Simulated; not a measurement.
# Density of states of LaScO₃ by PBE, PBE+U and r²SCAN

LaScO₃ in the orthorhombic space group Pnma; a = 5.791 Å, b = 8.095 Å and c = 5.680 Å. The same cell was run with PBE, PBE+U and r²SCAN. Each set counts from its own valence-band top. Curves are smoothed (Gaussian, σ = 0.1 eV). An effective U acts on La f (6 eV).

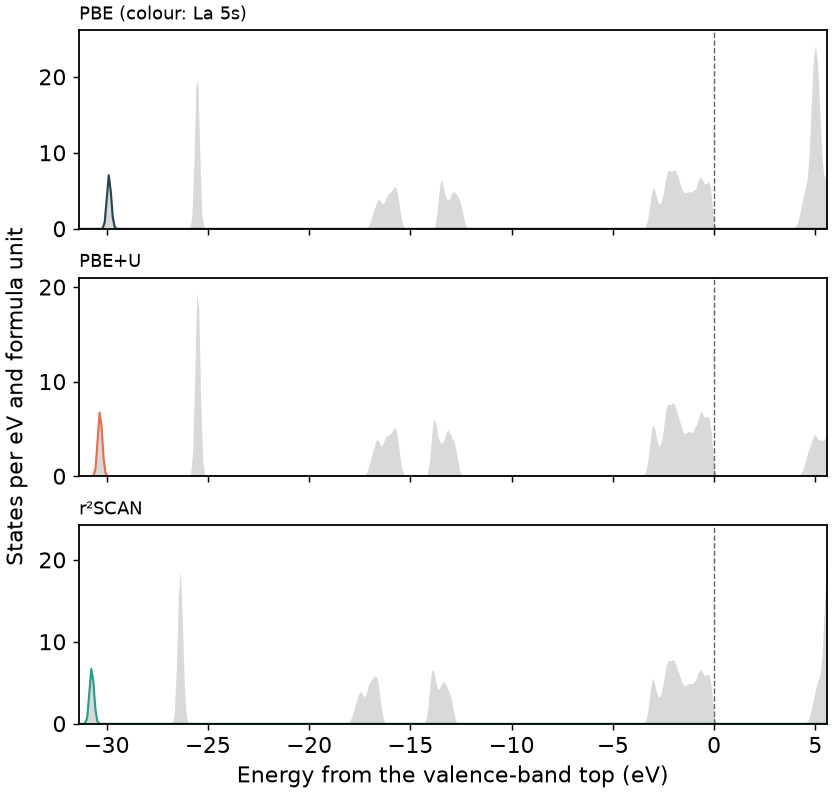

Means are taken over the group of filled bands that holds most of a shell.

```
 level  gap (eV)  mean energy of filled La 5s (eV)  mean energy of filled O 2p (eV)
   PBE      3.95                            −29.88                            −1.53
 PBE+U      4.24                            −30.33                            −1.52
r²SCAN      4.51                            −30.73                            −1.54
```

r²SCAN gives the widest gap, 4.51 eV, and PBE the narrowest, 3.95 eV. Counted from the valence-band top, the filled La 5s states lie at −29.88 eV on average with PBE and at −30.73 eV with r²SCAN.

Values given without a source come from calculations.

Wall times of the underlying runs (SCF, bands and DOS, LaScO3, 20 atoms, k-mesh 4×4×4, dense mesh 6×6×8), all on 4 threads of Arm Neoverse V2, shared host:

| level | cutoff | wall time |
| --- | --- | --- |
| PBE | 420 eV | 80 s |
| PBE+U | 420 eV | 99 s |
| r2SCAN | 500 eV | 2.2 min |
